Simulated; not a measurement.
# P: a relaxation

Aim: relax the cell and atoms of P.

Program: an electronic-structure code. Level of theory: DFT PBEsol+D3(BJ), scalar-relativistic, plane waves, PAW. These are calculated values, not measurements.

## (1) Starting point

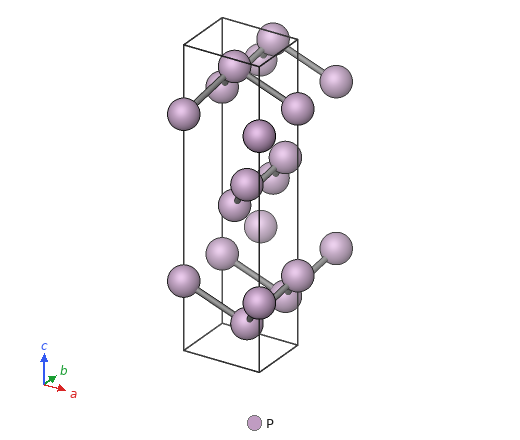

Start, viewed slightly off an axis; phosphorus pink. 1×2×1 cells are drawn. The cell drawn here is the conventional one.

Structure file:

```xyz
2
Lattice="1.7257 0.9963 3.1297 -1.7257 0.9963 3.1297 0.0000 -1.9927 3.1297" Properties=species:S:1:pos:R:3 pbc="T T T"
P     0.0000    0.0000    2.1321
P     0.0000    0.0000    7.2570
```

Source of the structure: the Materials Project (structure only).

## (2) Quick check of gap, pressure and forces

The input, input.yaml:

```yaml
crystal:
  lattice:
    - [1.725725178, 0.9963478961, 3.1296800121]
    - [-1.725725178, 0.9963478961, 3.1296800121]
    - [0.0, -1.9926957921, 3.1296800121]
  atoms:
    - { symbol: P, position: [0.22708025, 0.22708025, 0.22708025] }
    - { symbol: P, position: [0.77291975, 0.77291975, 0.77291975] }
basis:
  ecutwfc: 420
kpoints:
  mp_grid: { grid: [6, 6, 6] }
hamiltonian:
  xc: pbesol
  dispersion: d3bj
scf:
  occupations: { method: gaussian, width: 0.1 }
output:
  forces: true
  stress: true
  eigenvalues: true
```

Run with:

```
dft run input.yaml --threads 1 --pin off --max-ram 2560MiB --backend cpu --events-out ev --progress --plain --runs-dir out
```

Output, cut to the lines that bear on the results:

```text
Warning: RAYON_NUM_THREADS=1 ignored (pool sized by the plan → 1); use --threads N
[...]
Pseudopotentials: kind: paw
Pseudopotential: P, paw, valence charge 5, recommended cutoff 420 eV (normal), P.paw
Functional definition: PBEsol
[...]
Crystal: 2 atoms, lattice volume = 32.287 Å³
Basis set: ecut = 420 eV, 629 PW (Γ), exchange–correlation on 50×50×50 points (8 copies of the dense FFT grid, shifted against one another)
Bands: 9, of which v1, the nominal top of the filled ones, is band 5 counted from 1 (4 counted from 0)
Symmetry: 12 space group operations
Space group: R-3m (ITA 166), of the structure as read, at distance tolerance 3.2e-5 Å
k-points: 32 of 216
[...]
SCF iter   1: F=—  HF=-1480.849412 eV  |F-HF|=—  |Δ(HF+E_count)|=         —  Δρ=2.90e-3  dr2=2.48e-3  ethr=1.77e-3  ⟨swp⟩=6.3  Hψ=2496  notcnv=0
[...]
SCF iter   7: F=-1480.848684 eV  HF=-1480.848684 eV  |F-HF|=3.75e-9  |Δ(HF+E_count)|=   6.80e-8  Δρ=3.38e-6  dr2=5.12e-9  ethr=1.00e-9  ⟨swp⟩=6.9  Hψ=1596  notcnv=0
[...]
SCF converged after 7 iterations
Free energy (F): -1480.848684 eV
[...]
E sigma→0 (E₀):  -1480.847849 eV
Entropy (-TS):   -0.001670 eV (-0.835 meV/atom)
Fermi energy:    10.183725 eV
[...]
--- Forces (eV/Å), atoms counted from 1 ---
  atom   1  P     -0.00000000     0.00000000     0.06328196
  atom   2  P      0.00000000    -0.00000000    -0.06328196
[...]
--- Stress (GPa, compression-positive) ---
       -5.094959       0.000000       0.000000
        0.000000      -5.094959      -0.000000
       -0.000000      -0.000000      -6.600211
  P = ⅓ Tr σ = -5.5967 GPa (-55.967 kbar)
--- Band table (eV; the first three rows and the last of 32) ---
  k-point 0: bands = ["-6.3866", "6.5491", "6.9847", "7.2636", "7.2636", "11.4433", "12.7603", "12.7603", "15.8544"]
[...]
```

Wall time 1.1 s (1 thread of AMD EPYC 9R45 (Zen 5), shared host); peak memory 0.33 GiB.

From the probe: pressure -5.6 GPa, largest force 0.06 eV/Å, gap on this mesh none (metal). The gap decides the next run's mesh: 12×12×12 points.

## (3) Full relaxation

Changes to input.yaml since step 2:

```diff
@@ -11,3 +11,3 @@
 kpoints:
-  mp_grid: { grid: [6, 6, 6] }
+  mp_grid: { grid: [12, 12, 12] }
 hamiltonian:
@@ -21 +21,10 @@
   eigenvalues: true
+  write_density: true
+  write_potential: true
+  elf: true
+  volumetric_format: npy
+relax:
+  adjacent_minimum: "off"
+  f_tol: 0.005
+  max_steps: 80
+  cell: { stress_tol: 0.05 }
```

Run with:

```
dft run input.yaml --threads 1 --pin off --max-ram 2560MiB --backend cpu --events-out ev --progress --plain --runs-dir out
```

Output:

```text
Warning: RAYON_NUM_THREADS=1 ignored (pool sized by the plan → 1); use --threads N
Engine: dft, x86_64-unknown-linux-gnu
[... 3 set-up lines as earlier in the session ...]
  exchange = pbesol_x
  correlation = pbesol_c
Crystal: 2 atoms, lattice volume = 32.287 Å³
Basis set: ecut = 420 eV, 629 PW (Γ), exchange–correlation on 50×50×50 points (8 copies of the dense FFT grid, shifted against one another)
Bands: 9, of which v1, the nominal top of the filled ones, is band 5 counted from 1 (4 counted from 0)
[... 2 set-up lines as earlier in the session ...]
k-points: 189 of 1728
Non-local potential: P, projectors of the file, l = 0: 2, l = 1: 2, l = 2: 2
PAW form: soft (Blöchl's): semilocal exchange-correlation on the pseudo side does not see the compensation charge
PAW frozen core: P, regenerated for the run's functional, and the local potential with it (the file was generated under x = pbe(κ = 0.804, μ = 0.2195149727645171), c = pbe(β = 0.06672455060314922))
PAW one-centre angular grid: P, 110 points (default); XC on 64 Gauss nodes
Initial density: superposition of atomic densities (neutral atoms: chi_scale 0, normalization atom), corrected by the library's trained network
Initial wavefunctions: pseudopotential atomic-orbital guess
Functional: x = pbesol(κ = 0.804, μ = 0.12345679012345678), c = pbesol(β = 0.046)
SCF iter   1: F=—  HF=-1480.817621 eV  |F-HF|=—  |Δ(HF+E_count)|=         —  Δρ=2.37e-3  dr2=2.10e-3  ethr=1.77e-3  ⟨swp⟩=6.4  Hψ=14865  notcnv=0
preconditioner: auto → none  [metal: Δε(μ)=0.038 eV  Ē_g=10.823 eV  σ=0.100 eV  W_gap=0.21  n_scr=8 (ndim 8)  ℏωp=20.7 eV  f_vac=0.000  D(μ)=0.31/eV (n_scr^D=0)  sad-step TF]
SCF iter   2: F=—  HF=-1480.817032 eV  |F-HF|=—  |Δ(HF+E_count)|=   5.90e-4  Δρ=1.29e-3  dr2=5.94e-4  ethr=2.10e-5  ⟨swp⟩=2.0  Hψ=3948  notcnv=0
SCF iter   3: F=—  HF=-1480.816956 eV  |F-HF|=—  |Δ(HF+E_count)|=   7.56e-5  Δρ=2.96e-4  dr2=4.73e-5  ethr=5.94e-6  ⟨swp⟩=2.1  Hψ=2456  notcnv=0
SCF iter   4: F=—  HF=-1480.816941 eV  |F-HF|=—  |Δ(HF+E_count)|=   1.53e-5  Δρ=7.55e-5  dr2=2.23e-6  ethr=4.73e-7  ⟨swp⟩=2.3  Hψ=2559  notcnv=0
iter 5 did not close the SCF: its close was put off for the readings that it lacked (scf_convergence_deferred on its scf_iter line)
SCF iter   5: F=-1480.816940 eV  HF=-1480.816940 eV  |F-HF|=2.77e-8  |Δ(HF+E_count)|=   1.15e-6  Δρ=1.08e-5  dr2=4.44e-8  ethr=2.23e-8  ⟨swp⟩=2.3  Hψ=2515  notcnv=0
SCF iter   6: F=-1480.816940 eV  HF=-1480.816940 eV  |F-HF|=3.49e-9  |Δ(HF+E_count)|=   1.06e-8  Δρ=3.89e-6  dr2=5.33e-9  ethr=4.44e-10  ⟨swp⟩=9.8  Hψ=14434  notcnv=0
SCF 1 converged in 6 iterations: F = -1480.816940 eV  dr2 = 5.33e-9
relax step   1: F+E_penalty+E_count = -1480.81693974 eV  Δ(F+E_penalty+E_count) = +0.000e0 eV  max|allowed force component| = 3.201e-1 eV/Å  Δτ_max = 0.0000 Å  P = -5.289 GPa  Ω = 32.287 Å³  (6 SCF iters, dr2 threshold 1.00e-7 eV, accepted)
Crystal: 2 atoms, lattice volume = 29.859 Å³
Basis set: ecut = 420 eV, 563 PW (Γ), exchange–correlation on 50×50×50 points (8 copies of the dense FFT grid, shifted against one another)
Initial density: handed on by an earlier stage of this run
Initial wavefunctions: those handed on with the density
iter 1 solved again at ethr=5.70e-5 eV; its pass at ethr=3.10e-3 eV (dr2=5.70e-3 eV) is discarded
SCF iter   1: F=—  HF=-1480.901065 eV  |F-HF|=—  |Δ(HF+E_count)|=         —  Δρ=5.26e-3  dr2=5.70e-3  ethr=5.70e-5  ⟨swp⟩=1.4  Hψ=17192  notcnv=0
preconditioner: auto → none  [metal: Δε(μ)=0.072 eV  Ē_g=11.251 eV  σ=0.100 eV  W_gap=0.36  n_scr=8 (ndim 8)  ℏωp=21.5 eV  f_vac=0.000  D(μ)=0.40/eV (n_scr^D=0)]
SCF iter   2: F=—  HF=-1480.899845 eV  |F-HF|=—  |Δ(HF+E_count)|=   1.22e-3  Δρ=2.19e-3  dr2=8.00e-4  ethr=5.70e-5  ⟨swp⟩=2.0  Hψ=2288  notcnv=0
SCF iter   3: F=—  HF=-1480.899805 eV  |F-HF|=—  |Δ(HF+E_count)|=   3.94e-5  Δρ=4.77e-4  dr2=4.11e-5  ethr=8.00e-6  ⟨swp⟩=1.0  Hψ=1710  notcnv=0
SCF iter   4: F=—  HF=-1480.899806 eV  |F-HF|=—  |Δ(HF+E_count)|=   9.32e-7  Δρ=2.50e-5  dr2=1.12e-7  ethr=4.11e-7  ⟨swp⟩=1.3  Hψ=1828  notcnv=0
iter 5 did not close the SCF: its close was put off for the readings that it lacked (scf_convergence_deferred on its scf_iter line)
SCF iter   5: F=-1480.899806 eV  HF=-1480.899806 eV  |F-HF|=1.54e-9  |Δ(HF+E_count)|=   1.02e-7  Δρ=6.35e-6  dr2=4.86e-9  ethr=1.12e-9  ⟨swp⟩=2.1  Hψ=2755  notcnv=0
SCF iter   6: F=-1480.899806 eV  HF=-1480.899806 eV  |F-HF|=6.07e-11  |Δ(HF+E_count)|=   1.74e-9  Δρ=8.76e-7  dr2=1.37e-10  ethr=4.86e-11  ⟨swp⟩=7.1  Hψ=12124  notcnv=0
SCF 2 converged in 6 iterations: F = -1480.899806 eV  dr2 = 1.37e-10
relax step   2: F+E_penalty+E_count = -1480.89980641 eV  Δ(F+E_penalty+E_count) = -8.287e-2 eV  max|allowed force component| = 1.908e-1 eV/Å  Δτ_max = 0.0434 Å  P = -1.566 GPa  Ω = 29.859 Å³  energy of the carried Pulay correction = +5.585e-4 eV  (6 SCF iters, dr2 threshold 2.00e-7 eV, accepted)
Crystal: 2 atoms, lattice volume = 28.371 Å³
Basis set: ecut = 420 eV, 543 PW (Γ), exchange–correlation on 50×50×50 points (8 copies of the dense FFT grid, shifted against one another)
iter 1 solved again at ethr=4.00e-5 eV; its pass at ethr=3.10e-3 eV (dr2=4.00e-3 eV) is discarded
SCF iter   1: F=—  HF=-1480.930208 eV  |F-HF|=—  |Δ(HF+E_count)|=         —  Δρ=5.28e-3  dr2=4.01e-3  ethr=4.00e-5  ⟨swp⟩=1.4  Hψ=17180  notcnv=0
preconditioner: auto → none  [metal: Δε(μ)=0.037 eV  Ē_g=11.556 eV  σ=0.100 eV  W_gap=0.20  n_scr=8 (ndim 8)  ℏωp=22.0 eV  f_vac=0.000  D(μ)=0.36/eV (n_scr^D=0)]
SCF iter   2: F=—  HF=-1480.929758 eV  |F-HF|=—  |Δ(HF+E_count)|=   4.50e-4  Δρ=2.49e-3  dr2=8.95e-4  ethr=4.00e-5  ⟨swp⟩=1.0  Hψ=1702  notcnv=0
SCF iter   3: F=—  HF=-1480.929667 eV  |F-HF|=—  |Δ(HF+E_count)|=   9.04e-5  Δρ=9.62e-5  dr2=2.94e-6  ethr=8.95e-6  ⟨swp⟩=1.0  Hψ=1705  notcnv=0
SCF iter   4: F=—  HF=-1480.929666 eV  |F-HF|=—  |Δ(HF+E_count)|=   1.24e-6  Δρ=2.10e-5  dr2=9.68e-8  ethr=2.94e-8  ⟨swp⟩=2.2  Hψ=2567  notcnv=0
iter 5 did not close the SCF: its close was put off for the readings that it lacked (scf_convergence_deferred on its scf_iter line)
SCF iter   5: F=-1480.929666 eV  HF=-1480.929666 eV  |F-HF|=1.04e-9  |Δ(HF+E_count)|=   8.85e-9  Δρ=5.42e-6  dr2=3.62e-9  ethr=9.68e-10  ⟨swp⟩=2.5  Hψ=2588  notcnv=0
SCF iter   6: F=-1480.929666 eV  HF=-1480.929666 eV  |F-HF|=4.55e-12  |Δ(HF+E_count)|=   1.32e-9  Δρ=2.73e-7  dr2=1.22e-11  ethr=3.62e-11  ⟨swp⟩=6.5  Hψ=11605  notcnv=0
SCF 3 converged in 6 iterations: F = -1480.929666 eV  dr2 = 1.22e-11
relax step   3: F+E_penalty+E_count = -1480.92966615 eV  Δ(F+E_penalty+E_count) = -2.986e-2 eV  max|allowed force component| = 1.157e-1 eV/Å  Δτ_max = 0.0411 Å  P = +0.602 GPa  Ω = 28.371 Å³  energy of the carried Pulay correction = +9.227e-4 eV  (6 SCF iters, dr2 threshold 2.00e-7 eV, accepted)
[... 12 lines left out ...]
relax step   4: F+E_penalty+E_count = -1480.93385285 eV  Δ(F+E_penalty+E_count) = -4.187e-3 eV  max|allowed force component| = 6.023e-2 eV/Å  Δτ_max = 0.0195 Å  P = -0.893 GPa  Ω = 28.317 Å³  energy of the carried Pulay correction = +9.363e-4 eV  (6 SCF iters, dr2 threshold 2.00e-7 eV, accepted)
[... 12 lines left out ...]
relax step   5: F+E_penalty+E_count = -1480.91793188 eV  Δ(F+E_penalty+E_count) = +1.592e-2 eV  max|allowed force component| = 4.482e-2 eV/Å  Δτ_max = 0.0772 Å  P = +0.747 GPa  Ω = 27.203 Å³  energy of the carried Pulay correction = +1.221e-3 eV  (6 SCF iters, dr2 threshold 2.00e-7 eV, rejected (line search))
[... 11 lines left out ...]
relax step   6: F+E_penalty+E_count = -1480.93970535 eV  Δ(F+E_penalty+E_count) = -5.853e-3 eV  max|allowed force component| = 1.513e-2 eV/Å  Δτ_max = 0.0270 Å  P = -0.607 GPa  Ω = 27.839 Å³  energy of the carried Pulay correction = +1.057e-3 eV  (7 SCF iters, accepted)
[... 13 lines left out ...]
relax step   7: F+E_penalty+E_count = -1480.93976661 eV  Δ(F+E_penalty+E_count) = -6.126e-5 eV  max|allowed force component| = 5.580e-3 eV/Å  Δτ_max = 0.0036 Å  P = +0.534 GPa  Ω = 27.584 Å³  energy of the carried Pulay correction = +1.123e-3 eV  (6 SCF iters, dr2 threshold 2.00e-7 eV, rejected (line search))
[... 11 lines left out ...]
relax step   8: F+E_penalty+E_count = -1480.93996656 eV  Δ(F+E_penalty+E_count) = -2.612e-4 eV  max|allowed force component| = 3.971e-3 eV/Å  Δτ_max = 0.0012 Å  P = +0.101 GPa  Ω = 27.687 Å³  energy of the carried Pulay correction = +1.096e-3 eV  (6 SCF iters, accepted)
[... 13 lines left out ...]
relax step   9: F+E_penalty+E_count = -1480.93997202 eV  Δ(F+E_penalty+E_count) = -5.461e-6 eV  max|allowed force component| = 9.722e-4 eV/Å  Δτ_max = 0.0009 Å  P = +0.003 GPa  Ω = 27.713 Å³  energy of the carried Pulay correction = +1.090e-3 eV  (6 SCF iters, accepted)
Basis set: ecut = 420 eV, 537 PW (Γ), exchange–correlation on 48×48×48 points (8 copies of the dense FFT grid, shifted against one another)
Initial wavefunctions: pseudopotential atomic-orbital guess (no wavefunctions were taken with the density)
iter 1 solved again at ethr=6.71e-8 eV; its pass at ethr=3.10e-3 eV (dr2=6.71e-6 eV) is discarded
SCF iter   1: F=—  HF=-1480.939490 eV  |F-HF|=—  |Δ(HF+E_count)|=         —  Δρ=8.92e-5  dr2=1.90e-7  ethr=6.71e-8  ⟨swp⟩=3.2  Hψ=19083  notcnv=0
SCF iter   2: F=—  HF=-1480.939491 eV  |F-HF|=—  |Δ(HF+E_count)|=   6.37e-7  Δρ=4.50e-5  dr2=4.84e-8  ethr=1.90e-9  ⟨swp⟩=1.1  Hψ=1742  notcnv=0
iter 3 did not close the SCF: its close was put off for the readings that it lacked (scf_convergence_deferred on its scf_iter line)
SCF iter   3: F=-1480.939491 eV  HF=-1480.939491 eV  |F-HF|=1.82e-12  |Δ(HF+E_count)|=   2.77e-7  Δρ=3.45e-7  dr2=1.19e-11  ethr=4.84e-10  ⟨swp⟩=2.1  Hψ=2655  notcnv=0
iter 4 did not close the SCF: its close was put off for the readings that it lacked (scf_convergence_deferred on its scf_iter line)
SCF iter   4: F=-1480.939491 eV  HF=-1480.939491 eV  |F-HF|=9.09e-13  |Δ(HF+E_count)|=  6.82e-13  Δρ=6.70e-8  dr2=9.13e-13  ethr=1.00e-12  ⟨swp⟩=1.9  Hψ=2355  notcnv=0
iter 5 did not close the SCF: its close was put off for the readings that it lacked (scf_convergence_deferred on its scf_iter line)
SCF iter   5: F=-1480.939491 eV  HF=-1480.939491 eV  |F-HF|=2.27e-13  |Δ(HF+E_count)|=  1.14e-12  Δρ=1.91e-8  dr2=4.64e-14  ethr=1.00e-12  ⟨swp⟩=1.0  Hψ=1701  notcnv=0
iter 6 did not close the SCF: its close was put off for the readings that it lacked (scf_convergence_deferred on its scf_iter line)
SCF iter   6: F=-1480.939491 eV  HF=-1480.939491 eV  |F-HF|=2.27e-13  |Δ(HF+E_count)|=  2.27e-13  Δρ=3.89e-9  dr2=1.05e-15  ethr=1.00e-12  ⟨swp⟩=1.0  Hψ=1701  notcnv=0
SCF iter   7: F=-1480.939491 eV  HF=-1480.939491 eV  |F-HF|=2.27e-13  |Δ(HF+E_count)|=  2.27e-13  Δρ=5.51e-10  dr2=3.31e-17  ethr=1.00e-12  ⟨swp⟩=2.9  Hψ=7209  notcnv=0
SCF 10 converged in 7 iterations: F = -1480.939491 eV  dr2 = 3.31e-17
relax step  10: F+E_penalty+E_count = -1480.93949130 eV  Δ(F+E_penalty+E_count) = +4.807e-4 eV  max|allowed force component| = 6.875e-4 eV/Å  Δτ_max = 0.0000 Å  P = -0.021 GPa  Ω = 27.713 Å³  stress off target by 4.11e-2 GPa  SCF on the basis re-selected at this cell (its energy is not comparable with the rows above)  (7 SCF iters)
basis re-selected at this cell: Δ(F+E_penalty+E_count) = +4.807e-4 eV, ΔP = -0.024 GPa vs the last step (what re-selecting the basis moved, of the pressure what is left beyond the Pulay correction that the steps carried, after the strain that the cell walked since its last selection, with what the two solves' SCF thresholds leave and, on support functions, any second-order correction that the steps lacked; it is no measure of the basis error at this ecutwfc). The dense FFT grid was sized anew with the basis: this SCF ran on 24×24×24 points, the steps before it on 25×25×25, so part of this shift can come from that change (see relax.cell in the input reference). This SCF's stress stands 4.11e-2 GPa from its target on what of the cell is left free (relax.cell.stress_tol is 5.00e-2 GPa) and its largest allowed force component is 6.88e-4 eV/Å (relax.f_tol is 5.00e-3 eV/Å): within both
SCF converged after 7 iterations
Free energy (F): -1480.939491 eV
Harris-Foulkes:  -1480.939491 eV  (|F-HF|=2.27e-13)
Internal energy: -1480.937922 eV  (E = F + TS)
E sigma→0 (E₀):  -1480.938707 eV
Entropy (-TS):   -0.001569 eV (-0.785 meV/atom)
Fermi energy:    11.930218 eV
--- Per-component energies (eV) ---
  E_band       = 47.824135
  E_kinetic    = 145.878616
  E_local      = -46.592634  (includes V_loc(G=0)·N_el)
  E_nonlocal   = 67.195837
  E_hartree    = 10.771566
  E_xc         = -124.734329
  E_vxc        = -125.042167  (∫ρ·V_xc dr)
  E_paw        = -1108.076343  (= ΣΔE_a)
  E_vpaw       = -15.158656  (= ΣTr[D̂ρ^β])
  E_aug_tail   = 0.000006  (compensation charges beyond the density's cutoff)
  E_ewald      = -424.654625
  E_disp       = -0.818210  (pairwise vdW)
  E_core_change = 0.092192  (= ΣΔE_core)
  E_smearing   = -0.001569  (= −TS)
  E_closure    = 0.000000  (closes the sum)
  Σ components = -1480.939491   (vs F -1480.939491, Δ=0.00e0)
--- Forces (eV/Å), atoms counted from 1 ---
  atom   1  P      0.00000000    -0.00000000    -0.00068755
  atom   2  P      0.00000000     0.00000000     0.00068755
  max |Σ_I F_I| component: 1.39e-17 eV/Å
--- Stress (GPa, compression-positive) ---
       -0.010536       0.000000       0.000000
       -0.000000      -0.010536      -0.000000
        0.000000      -0.000000      -0.041065
  P = ⅓ Tr σ = -0.0207 GPa (-0.207 kbar)
--- Band table (eV; the first three rows and the last of 189) ---
  k-point 0: bands = ["-5.3054", "9.4300", "9.4300", "9.6332", "10.7115", "15.4186", "15.8562", "15.8562", "17.3220"]
  k-point 1: bands = ["-5.1819", "8.1118", "9.3927", "9.5756", "11.6279", "15.3340", "15.6994", "15.9882", "16.5411"]
  k-point 2: bands = ["-4.8120", "6.1650", "9.3163", "9.5038", "12.3047", "14.4096", "14.4313", "15.8844", "17.0008"]
  k-point 188: bands = ["-1.5313", "-0.2483", "9.7737", "9.7737", "10.7952", "10.7952", "12.8621", "13.8095", "23.3375"]
--- Relaxed structure (9 steps of the walk, 7 accepted, 1 SCFs on fresh bases) ---
  F+E_penalty+E_count = -1480.93949130 eV   max|allowed force component| = 6.875e-4 eV/Å   (the final SCF, on the basis selected at the relaxed cell)
  cell:  # Å, volume = 27.7131 Å³
    - [1.698446882315737, 0.9805987647240401, 2.7732618013164103]
    - [-1.698446882315737, 0.9805987647240401, 2.7732618013164103]
    - [2.2270821984347692e-33, -1.9611975294037742, 2.773261801332077]
  atoms:
    - { symbol: P, position: [0.2410680244332719, 0.2410680244332719, 0.24106802443327194] }
    - { symbol: P, position: [0.7589319755667278, 0.7589319755667278, 0.7589319755667279] }
```

It took 14 s on 1 thread of AMD EPYC 9R45 (Zen 5), shared host; peak memory 0.42 GiB.

Step by step:

```
step  E - E(step 1) (eV/cell)  largest force component (eV/Å)  pressure (GPa)  volume (Å³)
   1                   0.0000                          0.3201           -5.29        32.29
   2                  -0.0829                          0.1908           -1.57        29.86
   3                  -0.1127                          0.1157            0.60        28.37
   4                  -0.1169                          0.0602           -0.89        28.32
   5                  -0.1010                          0.0448            0.75        27.20
   6                  -0.1228                          0.0151           -0.61        27.84
   7                  -0.1228                          0.0056            0.53        27.58
   8                  -0.1230                          0.0040            0.10        27.69
   9                  -0.1230                          0.0010            0.00        27.71
  10                  -0.1226                          0.0007           -0.02        27.71
```

Step 1 is the start. Step 10 repeats the geometry before it on a plane-wave basis chosen anew for that cell, so its energy need not be comparable with the rows above. Steps 5, 7 were tried and not accepted.

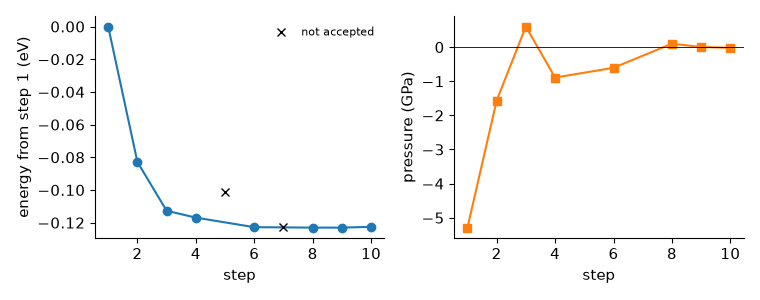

Energy and pressure along the relaxation.

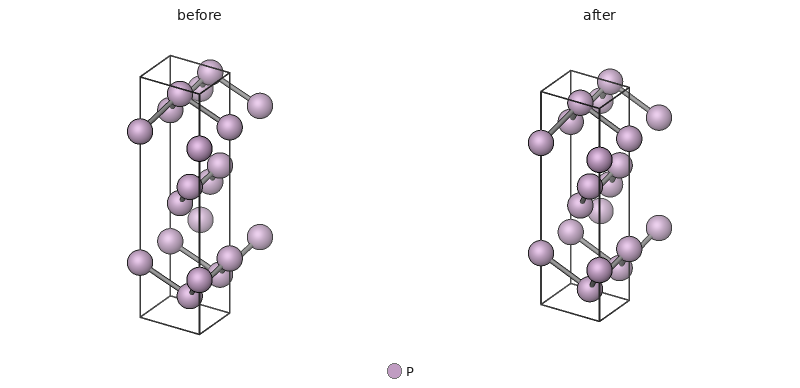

The structure before (left) and after (right) the relaxation, drawn at the same scale.

Lengths and angles in the start's conventional setting:

|  | before | after | change |
| --- | --- | --- | --- |
| a (Å) | 3.451 | 3.397 | -1.6 % |
| b (Å) | 3.451 | 3.397 | -1.6 % |
| c (Å) | 9.389 | 8.320 | -11.4 % |
| volume (Å³/atom) | 16.14 | 13.86 | -14.2 % |
| shortest distance (Å) | 2.293 | 2.319 | +1.1 % |
| space group (0.01 Å) | R-3m | R-3m | same |

Forces and stress were held to the start's 12 operations: a distortion of lower symmetry was not tested.

Axes a, b and c in the maps are those of this run's conventional cell (a, b, c = 3.397, 3.397, 8.320 Å).

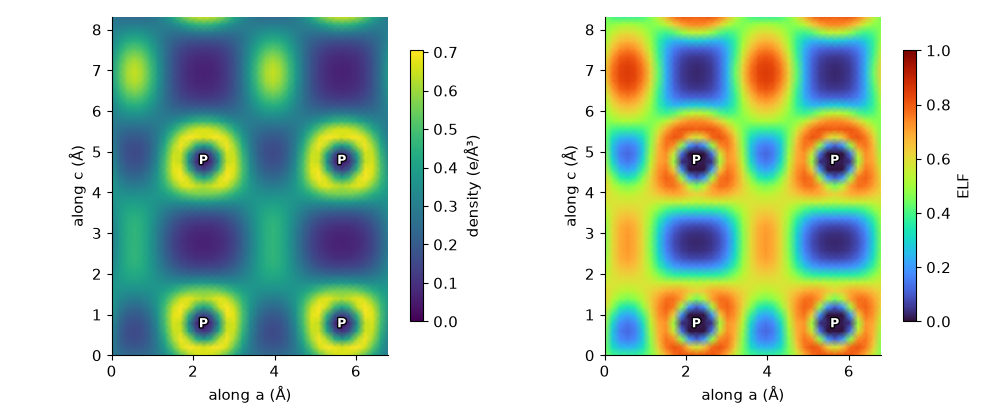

Density (left) and ELF (right) in a lattice plane of the grid's cell (edges 3.40 and 8.32 Å, at 0.333 of the third edge), which holds P. Only atoms in the plane are labelled. Both are smooth fields of the valence electrons: close to the nuclei they are not physical.

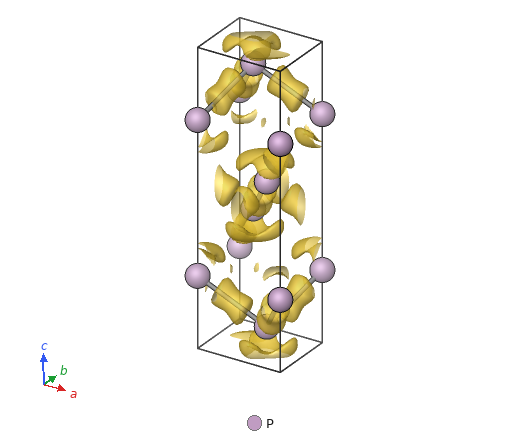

Surface of ELF = 0.78, drawn in one cell.

The highest ELF values outside the cores: 0.87 on the P–P line, 0.8 Å from P; 0.84 in the shell around P, 0.8 Å from P.

(Continued in part 2 of 2.)
